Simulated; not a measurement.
# Optical response of a layer of TlSe (model structure)

A sheet has no bulk dielectric constant, so the results for TlSe (model structure) are given per area. The cell was made here by substitution or stacking, whether or not such a phase is known.

Main program and level: unnamed code; DFT, PBE, plane-wave PAW, default files, scalar-relativistic, independent-particle optical response without local fields.

## 1. Set-up

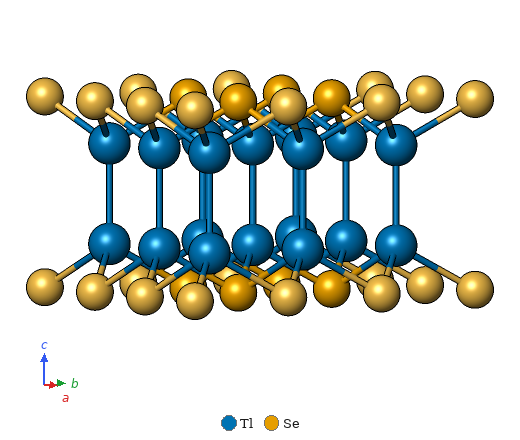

The cell as given, from the side, with the c axis up (thallium blue, selenium orange). 2×2×1 cells are drawn. Some periodic images of atoms are drawn too.

The cell holds 4 atoms: 2 Tl and 2 Se. Its edges and angles: a = 4.089 Å, b = 4.089 Å, c = 34.524 Å, α = 90.0°, β = 90.0°, γ = 120.0°. All In replaced by Tl in a single layer of InSe. Vacuum lies along c. The height across the vacuum is the one that the program set for its solve, not the one typed.

## 2. Relaxation

The structure was built or cut out here, so it is relaxed before any spectrum is computed.

This step: DFT, PBE, plane-wave PAW, default files, scalar-relativistic, relaxation.

input.yaml

```yaml
crystal:
  lattice:
    - [4.08903844, 0.0, 0.0]
    - [-2.04451922, 3.54121116, 0.0]
    - [0.0, 0.0, 21.30730456]
  atoms:
    - { symbol: Tl, position: [0.0, 0.0, 0.56624279] }
    - { symbol: Tl, position: [0.0, 0.0, 0.43375721] }
    - { symbol: Se, position: [0.33333333, 0.66666667, 0.62582535] }
    - { symbol: Se, position: [0.33333333, 0.66666667, 0.37417465] }
  periodic: [true, true, false]
kpoints:
  mp_grid: { grid: [8, 8, 1] }
scf:
  occupations: { method: fermi_dirac, width: 0.05 }
hamiltonian:
  xc: pbe
  pseudopotentials: { kind: paw }
output:
  forces: true
  stress: true
relax:
  f_tol: 0.02
  max_steps: 50
  cell: {}
```

Command:

```
$ dft run input.yaml --threads 4 --pin off --max-ram 8192MiB --backend cpu --events-out ev --progress --plain --runs-dir out
```

Numbers of over 12 decimals in the logs are rounded to 6 here.

What it wrote:

```text
Warning: crystal.periodic: the lattice vector that does not repeat stood 0.000° off the slab's normal, 21.307 Å along it as the deck builds it. The run solves the slab on a vector along the normal, 34.524 Å long, with every atom where it was (on the deck's vector they left 15.95 Å outside them, and the widest stretch free of ions among them is 2.82 Å). A fractional position that the run reports is one of the run's ce [...]
crystal.periodic: the lattice vector that does not repeat stood 0.000° off the slab's normal, 21.307 Å along it as the deck builds it. The run solves the slab on a vector along the normal, 34.524 Å long, with every atom where it was (on the deck's vector they left 15.95 Å outside them, and the widest stretch free of ions among them is 2.82 Å). A fractional position that the run reports is one of the run's cell, which [...]
Engine: dft, x86_64-unknown-linux-gnu
Pseudopotentials: kind: paw
Pseudopotential: Tl, paw, valence charge 13, recommended cutoff 420 eV (normal), Tl.paw
Pseudopotential: Se, paw, valence charge 16, recommended cutoff 420 eV (normal), Se.paw
Functional definition: PBE
  parameter kappa = 0.804
  parameter beta = 0.066725
  exchange = pbe_x(kappa = kappa, mu = beta*pi^2/3)
  correlation = pbe_c(beta = beta)
Crystal: 4 atoms, lattice volume = 499.913 Å³
Basis set: ecut = 420 eV, 9703 PW (Γ), exchange–correlation on 60×60×480 points (8 copies of the dense FFT grid, shifted against one another)
Bands: 35, of which v1, the nominal top of the filled ones, is band 29 counted from 1 (28 counted from 0)
Symmetry: 12 space group operations
Space group: P-6m2 (ITA 187), of the structure as read, at distance tolerance 7.9e-5 Å
k-points: 10 of 64 (time reversal used)
Non-local potential: Tl, projectors of the file, l = 0: 2, l = 1: 2, l = 2: 2, l = 3: 1
Non-local potential: Se, projectors of the file, l = 0: 2, l = 1: 2, l = 2: 3, l = 3: 1
PAW form: soft (Blöchl's): semilocal exchange-correlation on the pseudo side does not see the compensation charge
PAW one-centre angular grid: Tl, 590 points (default); XC on 64 Gauss nodes
PAW one-centre angular grid: Se, 590 points (default); XC on 64 Gauss nodes
Initial density: superposition of atomic densities (neutral atoms: chi_scale 0, normalization atom), corrected by the library's trained network
Initial wavefunctions: pseudopotential atomic-orbital guess
Functional: x = pbe(κ = 0.804, μ = 0.219515), c = pbe(β = 0.066725)
SCF iter   1: F=—  HF=-33827.028247 eV  |F-HF|=—  |Δ(HF+E_count)|=         —  Δρ=1.62e-3  dr2=3.26e-2  ethr=1.77e-3  ⟨swp⟩=12.5  Hψ=2039  notcnv=0
preconditioner: auto → Resta (q_TF=auto, 1.905 Å⁻¹)  ε∞=1.7  [insulator: Δε(μ)=0.773 eV  Ē_g=12.279 eV  σ=0.050 eV  W_gap=1.00  n_scr=62 (ndim 8)  ℏωp=10.2 eV  f_vac=0.741  D(μ)=0.00/eV (n_scr^D=0)  ε∞_Penn≈1.7  vacuum switching on, ρ_ref=1.1e-2 e/Å³]
SCF iter   2: F=—  HF=-33827.025758 eV  |F-HF|=—  |Δ(HF+E_count)|=   2.49e-3  Δρ=8.98e-4  dr2=1.38e-2  ethr=5.62e-5  ⟨swp⟩=3.5  Hψ=821  notcnv=0  defer=10
SCF iter   3: F=—  HF=-33827.023827 eV  |F-HF|=—  |Δ(HF+E_count)|=   1.93e-3  Δρ=4.32e-4  dr2=1.57e-3  ethr=2.38e-5  ⟨swp⟩=3.1  Hψ=588  notcnv=0  defer=10
SCF iter   4: F=—  HF=-33827.024072 eV  |F-HF|=—  |Δ(HF+E_count)|=   2.45e-4  Δρ=1.20e-4  dr2=1.28e-4  ethr=2.70e-6  ⟨swp⟩=2.6  Hψ=578  notcnv=0  defer=10
SCF iter   5: F=—  HF=-33827.024153 eV  |F-HF|=—  |Δ(HF+E_count)|=   8.03e-5  Δρ=3.12e-5  dr2=7.73e-6  ethr=2.20e-7  ⟨swp⟩=2.8  Hψ=594  notcnv=0  defer=10
SCF iter   6: F=—  HF=-33827.024221 eV  |F-HF|=—  |Δ(HF+E_count)|=   6.83e-5  Δρ=5.72e-6  dr2=2.43e-7  ethr=1.33e-8  ⟨swp⟩=3.0  Hψ=600  notcnv=0  defer=10
SCF iter   7: F=-33827.024222 eV  HF=-33827.024222 eV  |F-HF|=4.36e-8  |Δ(HF+E_count)|=   5.90e-7  Δρ=1.55e-6  dr2=1.06e-8  ethr=1.72e-10  ⟨swp⟩=6.9  Hψ=1581  notcnv=0
SCF 1 converged in 7 iterations: F = -33827.024222 eV  dr2 = 1.06e-8
  greatest PAW one-centre occupation: 1.000 electrons in one spin orbital (limit 2), on the Se atom at site 2 (counted from 0), in its partial waves of l = 2
relax step   1: F+E_penalty+E_count = -33827.02422169 eV  Δ(F+E_penalty+E_count) = +0.000e0 eV  max|allowed force component| = 6.140e-1 eV/Å  Δτ_max = 0.0000 Å  P = +3.520 N/m  Ω = 499.913 Å³  fix = [c, alpha, beta]  reactions: c +0.000 N/m  (7 SCF iters, dr2 threshold 1.00e-7 eV, accepted)
Crystal: 4 atoms, lattice volume = 514.926 Å³
Basis set: ecut = 420 eV, 9925 PW (Γ), exchange–correlation on 60×60×480 points (8 copies of the dense FFT grid, shifted against one another)
Initial density: handed on by an earlier stage of this run
Initial wavefunctions: those handed on with the density
iter 1 solved again at ethr=1.36e-4 eV; its pass at ethr=3.10e-3 eV (dr2=7.91e-2 eV) is discarded
SCF iter   1: F=—  HF=-33827.108896 eV  |F-HF|=—  |Δ(HF+E_count)|=         —  Δρ=3.00e-3  dr2=7.93e-2  ethr=1.36e-4  ⟨swp⟩=2.5  Hψ=2290  notcnv=0
preconditioner: auto → Resta (q_TF=auto, 1.896 Å⁻¹)  ε∞=1.7  [insulator: Δε(μ)=0.901 eV  Ē_g=11.872 eV  σ=0.050 eV  W_gap=1.00  n_scr=74 (ndim 8)  ℏωp=10.1 eV  f_vac=0.731  D(μ)=0.00/eV (n_scr^D=0)  ε∞_Penn≈1.7  vacuum switching on, ρ_ref=1.0e-2 e/Å³]
SCF iter   2: F=—  HF=-33827.100564 eV  |F-HF|=—  |Δ(HF+E_count)|=   8.33e-3  Δρ=1.66e-3  dr2=3.14e-2  ethr=1.36e-4  ⟨swp⟩=3.2  Hψ=641  notcnv=0
SCF iter   3: F=—  HF=-33827.096763 eV  |F-HF|=—  |Δ(HF+E_count)|=   3.80e-3  Δρ=9.79e-4  dr2=6.91e-3  ethr=5.41e-5  ⟨swp⟩=3.0  Hψ=657  notcnv=0  defer=2
SCF iter   4: F=—  HF=-33827.096586 eV  |F-HF|=—  |Δ(HF+E_count)|=   1.77e-4  Δρ=4.20e-4  dr2=9.76e-4  ethr=1.19e-5  ⟨swp⟩=1.8  Hψ=479  notcnv=0  defer=2
SCF iter   5: F=—  HF=-33827.096673 eV  |F-HF|=—  |Δ(HF+E_count)|=   8.72e-5  Δρ=1.07e-4  dr2=4.37e-5  ethr=1.68e-6  ⟨swp⟩=2.9  Hψ=612  notcnv=0  defer=2
SCF iter   6: F=—  HF=-33827.096740 eV  |F-HF|=—  |Δ(HF+E_count)|=   6.67e-5  Δρ=2.93e-5  dr2=6.50e-6  ethr=7.53e-8  ⟨swp⟩=3.2  Hψ=745  notcnv=0  defer=2
SCF iter   7: F=—  HF=-33827.096738 eV  |F-HF|=—  |Δ(HF+E_count)|=   1.87e-6  Δρ=8.66e-6  dr2=5.11e-7  ethr=1.12e-8  ⟨swp⟩=3.0  Hψ=782  notcnv=0  defer=2
SCF iter   8: F=-33827.096738 eV  HF=-33827.096738 eV  |F-HF|=4.16e-9  |Δ(HF+E_count)|=   1.04e-7  Δρ=1.58e-6  dr2=1.68e-8  ethr=6.90e-10  ⟨swp⟩=6.0  Hψ=1432  notcnv=0
SCF 2 converged in 8 iterations: F = -33827.096738 eV  dr2 = 1.68e-8
  greatest PAW one-centre occupation: 1.000 electrons in one spin orbital (limit 2), on the Se atom at site 3 (counted from 0), in its partial waves of l = 2
relax step   2: F+E_penalty+E_count = -33827.09673782 eV  Δ(F+E_penalty+E_count) = -7.252e-2 eV  max|allowed force component| = 4.431e-1 eV/Å  Δτ_max = 0.1978 Å  P = -0.019 N/m  Ω = 514.926 Å³  energy of the carried Pulay correction = -7.576e-4 eV  fix = [c, alpha, beta]  reactions: c -0.000 N/m  (8 SCF iters, dr2 threshold 4.00e-7 eV, accepted)
Crystal: 4 atoms, lattice volume = 524.696 Å³
Basis set: ecut = 420 eV, 10105 PW (Γ), exchange–correlation on 60×60×480 points (8 copies of the dense FFT grid, shifted against one another)
iter 1 solved again at ethr=3.06e-5 eV; its pass at ethr=3.10e-3 eV (dr2=1.77e-2 eV) is discarded
SCF iter   1: F=—  HF=-33827.151747 eV  |F-HF|=—  |Δ(HF+E_count)|=         —  Δρ=1.36e-3  dr2=2.07e-2  ethr=3.06e-5  ⟨swp⟩=2.2  Hψ=2260  notcnv=0
preconditioner: auto → Resta (q_TF=auto, 1.890 Å⁻¹)  ε∞=1.7  [insulator: Δε(μ)=0.676 eV  Ē_g=11.956 eV  σ=0.050 eV  W_gap=1.00  n_scr=74 (ndim 8)  ℏωp=10.0 eV  f_vac=0.738  D(μ)=0.00/eV (n_scr^D=0)  ε∞_Penn≈1.7  vacuum switching on, ρ_ref=1.0e-2 e/Å³]
SCF iter   2: F=—  HF=-33827.148800 eV  |F-HF|=—  |Δ(HF+E_count)|=   2.95e-3  Δρ=7.58e-4  dr2=7.58e-3  ethr=3.06e-5  ⟨swp⟩=2.4  Hψ=560  notcnv=0
SCF iter   3: F=—  HF=-33827.147622 eV  |F-HF|=—  |Δ(HF+E_count)|=   1.18e-3  Δρ=4.10e-4  dr2=1.32e-3  ethr=1.31e-5  ⟨swp⟩=2.9  Hψ=570  notcnv=0
SCF iter   4: F=—  HF=-33827.147506 eV  |F-HF|=—  |Δ(HF+E_count)|=   1.16e-4  Δρ=1.52e-4  dr2=1.62e-4  ethr=2.27e-6  ⟨swp⟩=2.3  Hψ=535  notcnv=0
SCF iter   5: F=—  HF=-33827.147561 eV  |F-HF|=—  |Δ(HF+E_count)|=   5.52e-5  Δρ=3.94e-5  dr2=7.98e-6  ethr=2.79e-7  ⟨swp⟩=2.6  Hψ=555  notcnv=0
SCF iter   6: F=-33827.147563 eV  HF=-33827.147563 eV  |F-HF|=9.40e-8  |Δ(HF+E_count)|=   2.55e-6  Δρ=4.62e-6  dr2=1.79e-7  ethr=6.90e-10  ⟨swp⟩=5.4  Hψ=1959  notcnv=0
SCF 3 converged in 6 iterations: F = -33827.147563 eV  dr2 = 1.79e-7
relax step   3: F+E_penalty+E_count = -33827.14756333 eV  Δ(F+E_penalty+E_count) = -5.083e-2 eV  max|allowed force component| = 5.892e-2 eV/Å  Δτ_max = 0.0951 Å  P = +0.412 N/m  Ω = 524.696 Å³  energy of the carried Pulay correction = -1.239e-3 eV  fix = [c, alpha, beta]  reactions: c +0.000 N/m  (6 SCF iters, dr2 threshold 4.00e-7 eV, accepted)
[...]
relax step   4: F+E_penalty+E_count = -33827.15336356 eV  Δ(F+E_penalty+E_count) = -5.800e-3 eV  max|allowed force component| = 3.293e-2 eV/Å  Δτ_max = 0.0406 Å  P = +0.191 N/m  Ω = 532.982 Å³  energy of the carried Pulay correction = -1.640e-3 eV  fix = [c, alpha, beta]  reactions: c +0.000 N/m  (6 SCF iters, dr2 threshold 2.17e-7 eV, accepted)
[...]
relax step   5: F+E_penalty+E_count = -33827.15413769 eV  Δ(F+E_penalty+E_count) = -7.741e-4 eV  max|allowed force component| = 6.319e-3 eV/Å  Δτ_max = 0.0057 Å  P = +0.020 N/m  Ω = 536.927 Å³  energy of the carried Pulay correction = -1.828e-3 eV  fix = [c, alpha, beta]  reactions: c +0.000 N/m  (6 SCF iters, dr2 threshold 6.78e-8 eV, accepted)
Initial wavefunctions: pseudopotential atomic-orbital guess (no wavefunctions were taken with the density)
iter 1 solved again at ethr=2.76e-7 eV; its pass at ethr=3.10e-3 eV (dr2=1.60e-4 eV) is discarded
SCF iter   1: F=—  HF=-33827.132372 eV  |F-HF|=—  |Δ(HF+E_count)|=         —  Δρ=3.24e-4  dr2=2.28e-5  ethr=2.76e-7  ⟨swp⟩=5.2  Hψ=3145  notcnv=0
preconditioner: auto → Resta (q_TF=auto, 1.883 Å⁻¹)  ε∞=1.7  [insulator: Δε(μ)=0.499 eV  Ē_g=11.920 eV  σ=0.050 eV  W_gap=0.98  n_scr=74 (ndim 8)  ℏωp=9.9 eV  f_vac=0.739  D(μ)=0.02/eV (n_scr^D=0)  ε∞_Penn≈1.7  vacuum switching on, ρ_ref=1.0e-2 e/Å³]
SCF iter   2: F=—  HF=-33827.148292 eV  |F-HF|=—  |Δ(HF+E_count)|=   1.59e-2  Δρ=1.62e-4  dr2=1.13e-5  ethr=3.92e-8  ⟨swp⟩=3.5  Hψ=657  notcnv=0
SCF iter   3: F=—  HF=-33827.153469 eV  |F-HF|=—  |Δ(HF+E_count)|=   5.18e-3  Δρ=8.13e-5  dr2=3.95e-6  ethr=1.94e-8  ⟨swp⟩=3.6  Hψ=660  notcnv=0
SCF iter   4: F=—  HF=-33827.155285 eV  |F-HF|=—  |Δ(HF+E_count)|=   1.82e-3  Δρ=3.04e-5  dr2=4.20e-7  ethr=6.81e-9  ⟨swp⟩=3.3  Hψ=632  notcnv=0
SCF iter   5: F=—  HF=-33827.155705 eV  |F-HF|=—  |Δ(HF+E_count)|=   4.20e-4  Δρ=5.35e-6  dr2=2.71e-8  ethr=7.25e-10  ⟨swp⟩=3.3  Hψ=630  notcnv=0
SCF iter   6: F=—  HF=-33827.155731 eV  |F-HF|=—  |Δ(HF+E_count)|=   2.63e-5  Δρ=6.23e-7  dr2=2.13e-9  ethr=4.67e-11  ⟨swp⟩=3.6  Hψ=624  notcnv=0
SCF iter   7: F=—  HF=-33827.155732 eV  |F-HF|=—  |Δ(HF+E_count)|=   3.82e-7  Δρ=1.57e-7  dr2=2.65e-10  ethr=3.68e-12  ⟨swp⟩=3.9  Hψ=842  notcnv=0
SCF iter   8: F=-33827.155732 eV  HF=-33827.155732 eV  |F-HF|=7.48e-9  |Δ(HF+E_count)|=   3.08e-8  Δρ=4.25e-8  dr2=1.68e-11  ethr=1.00e-12  ⟨swp⟩=8.0  Hψ=2265  notcnv=0
SCF 6 converged in 8 iterations: F = -33827.155732 eV  dr2 = 1.68e-11
relax step   6: F+E_penalty+E_count = -33827.15573185 eV  Δ(F+E_penalty+E_count) = -1.594e-3 eV  max|allowed force component| = 6.533e-3 eV/Å  Δτ_max = 0.0000 Å  P = +0.012 N/m  Ω = 536.927 Å³  fix = [c, alpha, beta]  reactions: c +0.000 N/m  stress off target by 1.23e-2 N/m on what of the cell is left free  SCF on the basis re-selected at this cell (its energy is not comparable with the rows above)  (8 SCF iters)
basis re-selected at this cell: Δ(F+E_penalty+E_count) = -1.594e-3 eV, ΔP = -0.008 N/m vs the last step (what re-selecting the basis moved, of the pressure what is left beyond the Pulay correction that the steps carried, after the strain that the cell walked since its last selection, with what the two solves' SCF thresholds leave and, on support functions, any second-order correction that the steps lacked; it is no m [...]
SCF converged after 8 iterations
Free energy (F): -33827.155732 eV
Harris-Foulkes:  -33827.155732 eV  (|F-HF|=7.48e-9)
Internal energy: -33827.155359 eV  (E = F + TS)
E sigma→0 (E₀):  -33827.155546 eV
Entropy (-TS):   -0.000372 eV (-0.093 meV/atom)
Fermi energy:    -5.583553 eV
--- Per-component energies (eV) ---
  E_band       = -1575.688283
  E_kinetic    = 906.019181
  E_local      = -124794.799337  (includes V_loc(G=0)·N_el)
  E_nonlocal   = -555.973478
  E_hartree    = 61731.732313
  E_xc         = -665.118289
  E_vxc        = -474.819413  (∫ρ·V_xc dr)
  E_paw        = -24158.575227  (= ΣΔE_a)
  E_vpaw       = -119.578078  (= ΣTr[D̂ρ^β])
  E_aug_tail   = -0.001091  (compensation charges beyond the density's cutoff)
  E_ewald      = 53709.560568
  E_smearing   = -0.000372  (= −TS)
  E_closure    = 0.000000  (closes the sum)
  Σ components = -33827.155732   (vs F -33827.155732, Δ=0.00e0)
--- Forces (eV/Å), atoms counted from 1 ---
  atom   1  Tl     0.00000000     0.00000000     0.00653335
  atom   2  Tl     0.00000000     0.00000000    -0.00653335
  atom   3  Se    -0.00000000     0.00000000    -0.00227020
  atom   4  Se    -0.00000000     0.00000000     0.00227020
  max |Σ_I F_I| component: 9.48e-17 eV/Å
--- 2D stress c σ (N/m, compression-positive) ---
        0.012319       0.000000       0.000000
        0.000000       0.012319       0.000000
        0.000000       0.000000       0.000000
  P = ½ c Tr σ = 0.0123 N/m
--- Relaxed structure (5 steps of the walk, 5 accepted, 1 SCFs on fresh bases) ---
  F+E_penalty+E_count = -33827.15573185 eV   max|allowed force component| = 6.533e-3 eV/Å   (the final SCF, on the basis selected at the relaxed cell)
  cell:  # Å, volume = 536.9274 Å³
    - [4.237717, 0, 0.0]
    - [-2.118858, 3.669970, 0.0]
    - [0.0, 0.0, 34.523996]
  atoms:
    - { symbol: Tl, position: [-1.8503717008154215e-17, 1.8503717008154225e-17, 0.350703] }
    - { symbol: Tl, position: [-1.8503717008154215e-17, 1.8503717008154225e-17, 0.266471] }
    - { symbol: Se, position: [0.333333, 0.666667, 0.387980] }
    - { symbol: Se, position: [0.333333, 0.666667, 0.229194] }
```

The job ended after 13 s (4 threads of AMD EPYC 9R14 (Zen 4), shared host; peak memory 0.92 GiB).

With the open boundary the program solves in a cell lengthened to 34.5 Å along the normal; volumes below are of that cell.

The steps of the relaxation:

```
step  energy less that of the first step (eV)  largest force component (eV/Å)  volume (Å³)
   1                                   0.0000                          0.6140       499.91
   2                                  -0.0725                          0.4431       514.93
   3                                  -0.1233                          0.0589       524.70
   4                                  -0.1291                          0.0329       532.98
   5                                  -0.1299                          0.0063       536.93
  6*                                  -0.1315                          0.0065       536.93
```

Relaxation steps marked * repeat the geometry before them on a plane-wave basis chosen anew for their cell, so energy and pressure can jump there.

Forces are held to the 12 operations that the run works with; a distortion that breaks them can't arise in this run.

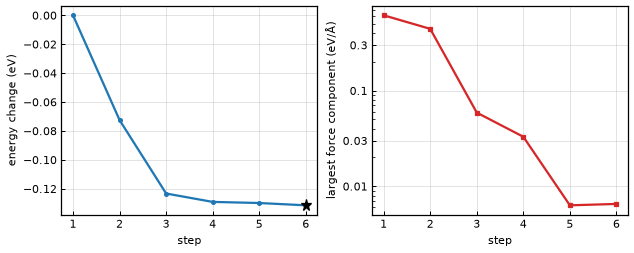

Energy and largest force along the relaxation. Stars mark steps on a basis chosen anew.

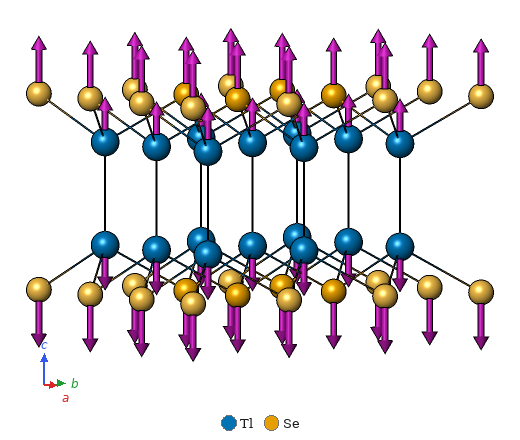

Displacements in the relaxation, exaggerated, measured against the changing cell; the longest in the cell stands for 0.06 Å. 2×2×1 cells are drawn. Some periodic images of atoms are drawn too.

```
cell as run  before  after  change
      a (Å)   4.089  4.238  +3.6 %
      b (Å)   4.089  4.238  +3.6 %
```

The atoms that moved most (Å, along periodic axes as changes of fractional coordinates times the final cell, across vacuum about the mean position):

```
atom     dx     dy      dz  length
 Se3  0.000  0.000   0.060   0.060
 Se4  0.000  0.000  -0.060   0.060
 Tl2  0.000  0.000  -0.043   0.043
 Tl1  0.000  0.000   0.043   0.043
```

The relaxed structure:

```xyz
4
Lattice="4.2377 0.0000 0.0000 -2.1189 3.6700 0.0000 0.0000 0.0000 34.5240" Properties=species:S:1:pos:R:3
Tl    0.0000    0.0000   12.1077
Tl    0.0000    0.0000    9.1996
Se    0.0000    2.4466   13.3946
Se    0.0000    2.4466    7.9127
```

The relaxation ends with a largest force component of 0.0065 eV/Å.

(Part 1 of 2 ends here.)

[Logs are printed without paths, hosts, clocks, repeated set-up lines and the standing remarks that a program may print on its own settings, such as how far it seeks lower states.]

[Hosts, paths, dates, database ids (printed as entryN), source tags and the programs' standing remarks are cut or masked in the printed files.]
